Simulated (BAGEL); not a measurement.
# A workflow on C3H4 (cyclopropene)

Aim: the energy (HF/cc-pVDZ), then the energy (NEVPT2(2,2)/cc-pVDZ) of C3H4 (cyclopropene). 

The calculation is run with BAGEL 1.2.2.

**The experiment to reproduce.**

NIST CCCBDB quotes, for the gas: dipole moment 0.45 D.

The results are compared with them further down.

## 1. The structure to begin with

The species is C3H4 (7 atoms), meant as a singlet with charge 0. As SMILES, `C1=CC1`. The shape is that of a PBE0-D4/def2-TZVP optimisation.

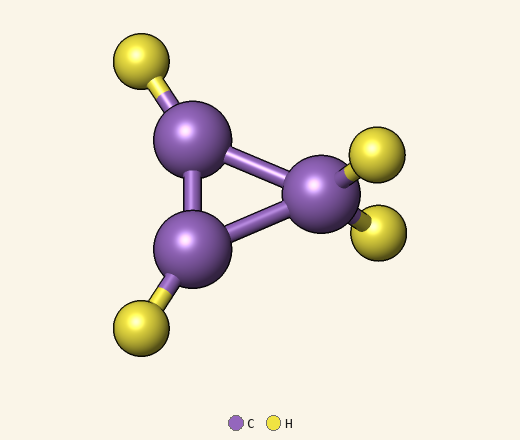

Viewed from a chosen angle; carbon purple, hydrogen yellow.

## 2. The energy at HF/cc-pVDZ (density fitting with cc-pvtz-jkfit) (run 1)

hf.json reads:

```json
{ "bagel": [

{
  "title": "molecule",
  "basis": "cc-pvdz.json",
  "df_basis": "cc-pvtz-jkfit",
  "angstrom": true,
  "geometry": [
    { "atom": "C", "xyz": [      -0.752090,      -0.248530,      -0.376670 ] },
    { "atom": "C", "xyz": [       0.214970,       0.558440,      -0.641260 ] },
    { "atom": "C", "xyz": [       0.341100,      -0.196810,       0.646440 ] },
    { "atom": "H", "xyz": [      -1.695090,      -0.691520,      -0.647080 ] },
    { "atom": "H", "xyz": [       0.670660,       1.282600,      -1.294370 ] },
    { "atom": "H", "xyz": [       0.170440,       0.318020,       1.592540 ] },
    { "atom": "H", "xyz": [       1.050010,      -1.022200,       0.720390 ] }
  ]
},

{ "title": "hf" },

{ "title": "print", "file": "orbitals.molden", "orbitals": true }

]}
```

The basis set cc-pVDZ is read from a file made from the Basis Set Exchange's data (not shown).

The run is started by

```sh
$ BAGEL_NUM_THREADS=1 BAGEL hf.json > hf.out
```

The program printed:

```text
* using 1 threads per process

  ===============================================================
  ===============================================================

  *** Geometry ***

  { "atom" : "C", "xyz" : [     -1.421244,     -0.469654,     -0.711803 ] },
  { "atom" : "C", "xyz" : [      0.406234,      1.055299,     -1.211806 ] },
  { "atom" : "C", "xyz" : [      0.644586,     -0.371917,      1.221595 ] },
  { "atom" : "H", "xyz" : [     -3.203256,     -1.306783,     -1.222804 ] },
  { "atom" : "H", "xyz" : [      1.267364,      2.423763,     -2.446005 ] },
  { "atom" : "H", "xyz" : [      0.322085,      0.600971,      3.009464 ] },
  { "atom" : "H", "xyz" : [      1.984231,     -1.931678,      1.361340 ] },

  Number of auxiliary basis functions:      357

  Since a DF basis is specified, we compute 2- and 3-index integrals:
    o Being stored without compression. Storage requirement is 0.011 GB

  Number of basis functions:       62
  Number of electrons      :       22

    * METHOD: MOLECULE                             0.08

  *** RHF ***

  === Nuclear Repulsion ===
    64.1124937117

      * DIIS with orbital gradients will be used.

  === RHF iteration (cc-pvdz.json) ===
      0       -115.73988837          0.01725800           0.01
      1       -115.82018402          0.00769226           0.01
      2       -115.83209924          0.00167942           0.01
      3       -115.83295256          0.00021111           0.01
      4       -115.83296313          0.00005812           0.01
      5       -115.83296443          0.00001558           0.01
      6       -115.83296453          0.00000307           0.01
      7       -115.83296453          0.00000083           0.01
      8       -115.83296453          0.00000010           0.01
      9       -115.83296453          0.00000004           0.01
     10       -115.83296453          0.00000001           0.01
    * SCF iteration converged.

    * Permanent dipole moment:
           (    0.094237,    -0.054375,     0.178591) a.u.

    * METHOD: HF                                   0.19

    * METHOD: PRINT                                0.01

  ===============================================================
```

Run time: 0.5 s. Hardware: 1 thread of Arm Neoverse V2, shared host.

## 3. The energy at NEVPT2(2,2)/cc-pVDZ (density fitting with cc-pvtz-jkfit, 2 states averaged) (run 2)

calc.json reads:

```json
{ "bagel": [

{
  "title": "molecule",
  "basis": "cc-pvdz.json",
  "df_basis": "cc-pvtz-jkfit",
  "angstrom": "true",
  "geometry": [
    { "atom": "C", "xyz": [   -0.752090,   -0.248530,   -0.376670 ] },
    { "atom": "C", "xyz": [    0.214970,    0.558440,   -0.641260 ] },
    { "atom": "C", "xyz": [    0.341100,   -0.196810,    0.646440 ] },
    { "atom": "H", "xyz": [   -1.695090,   -0.691520,   -0.647080 ] },
    { "atom": "H", "xyz": [    0.670660,    1.282600,   -1.294370 ] },
    { "atom": "H", "xyz": [    0.170440,    0.318020,    1.592540 ] },
    { "atom": "H", "xyz": [    1.050010,   -1.022200,    0.720390 ] }
  ]
},
{ "title": "hf" },
{ "title": "casscf", "nstate": 2, "nact": 2, "nclosed": 10, "active": [8, 15], "maxiter": 200, "natocc": "true" },
{
  "title": "nevpt2",
  "nstate": 2,
  "nact": 2,
  "nclosed": 10,
  "active": [8, 15],
  "maxiter": 200,
  "natocc": "true",
  "ncore": 3,
  "istate": 0
}

]}
```

The basis set cc-pVDZ is read from a file made from the Basis Set Exchange's data (not shown).

The run is started by

```sh
$ BAGEL_NUM_THREADS=1 BAGEL calc.json > calc.out
```

The program printed:

```text
* using 1 threads per process

  ===============================================================
  ===============================================================

  *** Geometry ***

  { "atom" : "C", "xyz" : [     -1.421244,     -0.469654,     -0.711803 ] },
  { "atom" : "C", "xyz" : [      0.406234,      1.055299,     -1.211806 ] },
  { "atom" : "C", "xyz" : [      0.644586,     -0.371917,      1.221595 ] },
  { "atom" : "H", "xyz" : [     -3.203256,     -1.306783,     -1.222804 ] },
  { "atom" : "H", "xyz" : [      1.267364,      2.423763,     -2.446005 ] },
  { "atom" : "H", "xyz" : [      0.322085,      0.600971,      3.009464 ] },
  { "atom" : "H", "xyz" : [      1.984231,     -1.931678,      1.361340 ] },

  Number of auxiliary basis functions:      357

  Since a DF basis is specified, we compute 2- and 3-index integrals:
    o Being stored without compression. Storage requirement is 0.011 GB

  Number of basis functions:       62
  Number of electrons      :       22

    * METHOD: MOLECULE                             0.08

  *** RHF ***

  === Nuclear Repulsion ===
    64.1124937117

      * DIIS with orbital gradients will be used.

  === RHF iteration (cc-pvdz.json) ===
      0       -115.73988837          0.01725800           0.01
      1       -115.82018402          0.00769226           0.01
      2       -115.83209924          0.00167942           0.01
      3       -115.83295256          0.00021111           0.01
      4       -115.83296313          0.00005812           0.01
      5       -115.83296443          0.00001558           0.01
      6       -115.83296453          0.00000307           0.01
      7       -115.83296453          0.00000083           0.01
      8       -115.83296453          0.00000010           0.01
      9       -115.83296453          0.00000004           0.01
     10       -115.83296453          0.00000001           0.01
    * SCF iteration converged.

    * Permanent dipole moment:
           (    0.094237,    -0.054375,     0.178591) a.u.

    * METHOD: HF                                   0.18

  ---------------------------
      CASSCF calculation
  ---------------------------

    ==== Active orbitals : =====
         Orbital 8
         Orbital 15
    ============================

    * nstate   :      2
    * nclosed  :     10
    * nact     :      2
    * nvirt    :     50
  === CASSCF iteration (cc-pvdz.json) ===

    * Using the second-order algorithm

      0  0      -115.83313280     1.02e-02      0.01
      0  1      -115.26619425     0.00e+00      0.01

      1  0      -115.82890832     2.39e-03      0.09
      1  1      -115.28963764     0.00e+00      0.09

      2  0      -115.82473928     4.63e-03      0.08
      2  1      -115.35738033     0.00e+00      0.08

      3  0      -115.82756046     1.47e-02      0.08
      3  1      -115.46821944     0.00e+00      0.08

      4  0      -115.82467836     4.02e-04      0.08
      4  1      -115.49691304     0.00e+00      0.08

      5  0      -115.82489333     2.58e-07      0.09
      5  1      -115.49672429     0.00e+00      0.09

      6  0      -115.82489340     4.34e-10      0.09
      6  1      -115.49672421     0.00e+00      0.09

    * Second-order optimization converged. *

     guess   0:   closed 1.                   open ..
     guess   1:   closed ..                   open 11

  === FCI iteration ===

      0  0      -115.82482150     3.85e-03      0.00
      0  1      -115.49672421     4.32e-09      0.00

      1  0 *    -115.82489340     1.11e-16      0.00
      1  1 *    -115.49672421     8.69e-17      0.00

     * ci vector, state   0, <S^2> = 0.0000
       2.     0.9999563870

     * ci vector, state   1, <S^2> = 0.0000
       ab     0.7071067812
       ba     0.7071067812

    * METHOD: CASSCF                               0.55

    * freezing 3 orbitals

  === DF-NEVPT2 calculation ===

    * 3-index integral transformation done
    * assembly done

      NEVPT2 state 0 correlation energy:   -0.4077571491      0.06

          (+0)     -0.2669217469
          (+0)'    -0.0115817762
          (+1)     -0.0134722325
          (+1)'    -0.0002440483
          (+2)     -0.0008596830
          (-1)     -0.0997949392
          (-1)'    -0.0017828511
          (-2)     -0.0130998719

      NEVPT2 state 0 total energy:       -116.2326505525

    * METHOD: NEVPT2                               0.10

  ===============================================================
```

Wall time 1.1 s (1 thread of Arm Neoverse V2, shared host).

## 4. Summary of results

| quantity | value |
| --- | --- |
| run 1, HF/cc-pVDZ: total energy | -115.83296 Eh |
| run 1, HF/cc-pVDZ: dipole moment | 0.53 D |
| run 1, HF/cc-pVDZ: HOMO energy | -9.69 eV |
| run 1, HF/cc-pVDZ: LUMO energy | 4.63 eV |
| run 1, HF/cc-pVDZ: HOMO–LUMO gap | 14.32 eV |
| run 2, NEVPT2(2,2)/cc-pVDZ: energy of root 0 | -116.23265 Eh |

**Reading.** At HF/cc-pVDZ: Experiment gives 0.45 D for the dipole moment (NIST CCCBDB), so the computed value is 0.08 D (18 %) too high.
